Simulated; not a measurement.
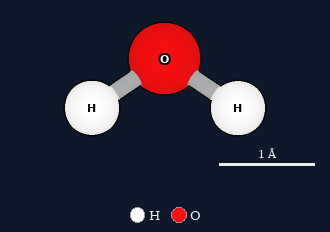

**Figure 1.** The starting structure (ball-and-stick view, seen at a tilt).

**Geometry relaxation of H2O**

- system: H2O
- method: RKS PBE0-D4/def2-TZVP

Input file
```yaml
crystal:
  periodic: [false, false, false]
  atoms:
    - {symbol: H, position_ang: [0.959103, -1.513037, -0.011905]}
    - {symbol: O, position_ang: [0.989455, -2.232096, 0.633949]}
    - {symbol: H, position_ang: [0.507323, -2.960465, 0.233426]}
basis:
  gaussian: {orbitals: def2-TZVP}
hamiltonian: {xc: pbe0, dispersion: d4}
relax: {f_tol: 0.005, max_steps: 200}
```

Run on 4 CPU threads, shared host.

Launch command:
```bash
dft run in.yaml --threads 4 --pin off --events-out ev --progress --plain --max-ram 46080MiB --backend cpu
```

The program's output
```
Functional definition: PBE0
  name "PBE0"
  cite "Adamo & Barone, J. Chem. Phys. 110, 6158 (1999) doi:10.1063/1.478522"
  cite "Perdew, Burke & Ernzerhof, Phys. Rev. Lett. 77, 3865 (1996) doi:10.1103/PhysRevLett.77.3865"
  parent pbe
  parameter a = 0.25
  parameter kappa = 0.804
  parameter beta = 0.06672455060314922
  exchange = (1 - a)*pbe_x(kappa = kappa, mu = beta*pi^2/3) + a*exact_x
  correlation = pbe_c(beta = beta)
239 factors; their error is unknown
mean field evaluation 1: about -2074.4248 eV, gradient 5.0e1 eV
mean field evaluation 2: about -2069.5671 eV, gradient 7.3e1 eV
mean field evaluation 4: about -2078.3276 eV, gradient 1.7e-1 eV
mean field evaluation 8: about -2078.3312 eV, gradient 2.6e-1 eV
mean field -2078.33122163 eV, -76.3772636516 hartree, gradient 1.6e-5 eV, S^2 0.000000; 0 other end points of the search recorded, 0 dependent functions left out
the calculation of the forces begins
reference -2078.33123572 eV, -76.3772641691 hartree; 5, 5 occupied and 38, 38 virtual orbitals, 239 factors
relax step   1: F+E_penalty+E_count = -2078.33548736 eV  Δ(F+E_penalty+E_count) = +0.000e0 eV  max|allowed force component| = 3.321e-1 eV/Å  Δτ_max = 0.0000 Å  (24 SCF iters, accepted)
these checks for a lower state are left out or cut short: starts, cluster_reference, orbital_swaps, neighbouring_geometries, increment
239 factors; their error is unknown
mean field evaluation 16: about -2078.3290 eV, gradient 5.0e-1 eV
mean field -2078.33297095 eV, -76.3773279378 hartree, gradient 1.2e-5 eV, S^2 0.000000; 0 other end points of the search recorded, 0 dependent functions left out
the calculation of the forces begins
reference -2078.33298497 eV, -76.3773284528 hartree; 5, 5 occupied and 38, 38 virtual orbitals, 239 factors
relax step   2: F+E_penalty+E_count = -2078.33722773 eV  Δ(F+E_penalty+E_count) = -1.740e-3 eV  max|allowed force component| = 7.399e-2 eV/Å  Δτ_max = 0.0054 Å  (28 SCF iters, accepted)
these checks for a lower state are left out or cut short: starts, cluster_reference, orbital_swaps, neighbouring_geometries, increment
239 factors; their error is unknown
mean field -2078.33307294 eV, -76.3773316856 hartree, gradient 1.2e-5 eV, S^2 0.000000; 0 other end points of the search recorded, 0 dependent functions left out
the calculation of the forces begins
reference -2078.33308693 eV, -76.3773322001 hartree; 5, 5 occupied and 38, 38 virtual orbitals, 239 factors
relax step   3: F+E_penalty+E_count = -2078.33732789 eV  Δ(F+E_penalty+E_count) = -1.002e-4 eV  max|allowed force component| = 1.369e-2 eV/Å  Δτ_max = 0.0018 Å  (27 SCF iters, accepted)
these checks for a lower state are left out or cut short: starts, cluster_reference, orbital_swaps, neighbouring_geometries, increment
239 factors; their error is unknown
mean field evaluation 32: about -2078.3295 eV, gradient 2.6e-1 eV
mean field -2078.33307672 eV, -76.3773318248 hartree, gradient 1.2e-5 eV, S^2 0.000000; 0 other end points of the search recorded, 0 dependent functions left out
the calculation of the forces begins
reference -2078.33309073 eV, -76.3773323395 hartree; 5, 5 occupied and 38, 38 virtual orbitals, 239 factors
relax step   4: F+E_penalty+E_count = -2078.33733261 eV  Δ(F+E_penalty+E_count) = -4.712e-6 eV  max|allowed force component| = 9.231e-4 eV/Å  Δτ_max = 0.0004 Å  (27 SCF iters, accepted)
```

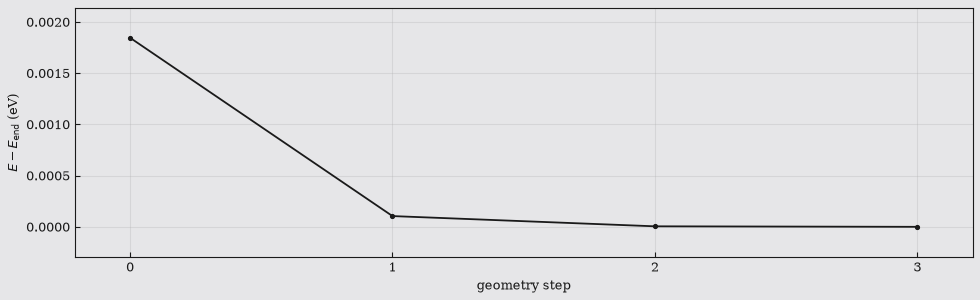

**Figure 2.** Progress of the relaxation, step by step (the first geometry is step 0 here and step 1 in the log). The energy falls by 0.002 eV in 3 geometry steps. Largest force component: 0.33 eV/Å at the start, 0.00092 eV/Å at the end. The largest move after the best rigid fit is that of H1, 0.008 Å. Largest moves by element: H 0.008 Å, O 0.002 Å. Among the contacts that change: H1–O2 0.967 → 0.960 Å. (Atoms are counted from 1 in the order of the input.)

```
239 factors; their error is unknown
mean field -2078.33307672 eV, -76.3773318248 hartree, gradient 1.2e-5 eV, S^2 0.000000; 1 other end points of the search recorded, 0 dependent functions left out
the calculation of the forces begins
reference -2078.33309073 eV, -76.3773323395 hartree; 5, 5 occupied and 38, 38 virtual orbitals, 239 factors
Total energy: -2078.33734661 eV, -76.3774887403 hartree
Atom 0 at     0.957060    -1.520125    -0.010354 Å, force     0.000205    -0.000046     0.000458 eV/Å
Atom 1 at     0.990452    -2.230080     0.634363 Å, force    -0.000472    -0.000058    -0.000923 eV/Å
Atom 2 at     0.508369    -2.955393     0.231462 Å, force     0.000267     0.000104     0.000465 eV/Å
Dipole moment:    -0.190064    -0.005663    -0.386276 e Å
```

Trajectory as extended XYZ (Å, eV, eV/Å), 4 frames, from step=1 to step=4
```
3
Properties=species:S:1:pos:R:3:forces:R:3 step=1 energy=-2078.33549
H     0.9591   -1.5130   -0.0119   -0.0185  -0.3321   0.2314
O     0.9895   -2.2321    0.6339   -0.0131   0.2358  -0.2183
H     0.5073   -2.9605    0.2334    0.0316   0.0963  -0.0131
3
Properties=species:S:1:pos:R:3:forces:R:3 step=2 energy=-2078.33723
H     0.9578   -1.5181   -0.0105   -0.0086  -0.0740   0.0423
O     0.9900   -2.2305    0.6337    0.0057   0.0519  -0.0303
H     0.5081   -2.9570    0.2322    0.0029   0.0221  -0.0120
3
Properties=species:S:1:pos:R:3:forces:R:3 step=3 energy=-2078.33733
H     0.9573   -1.5198   -0.0102   -0.0034   0.0011  -0.0078
O     0.9903   -2.2301    0.6340    0.0056  -0.0025   0.0137
H     0.5084   -2.9557    0.2317   -0.0023   0.0015  -0.0059
3
Properties=species:S:1:pos:R:3:forces:R:3 step=4 energy=-2078.33733
H     0.9571   -1.5201   -0.0104    0.0002   0.0000   0.0005
O     0.9905   -2.2301    0.6344   -0.0005  -0.0001  -0.0009
H     0.5084   -2.9554    0.2315    0.0003   0.0001   0.0005
```

Results in brief

| quantity | value |
| --- | --- |
| outcome | converged |
| total energy | −2078.3373 eV |
| mean-field energy | −2078.3331 eV |
| dispersion energy | −0.0043 eV |
| SCF solution under orbital rotations | stable |
| largest force (length of the vector) at the end | 0.001 eV/Å |
| dipole moment | 2.07 D |
| wall time | 0.6 s (CPU time 1.3 s) |
| peak memory | 0.8 GiB |

Hardware used: 4 threads of AMD EPYC 7R13. The machine was shared with other jobs. The program was a development build.
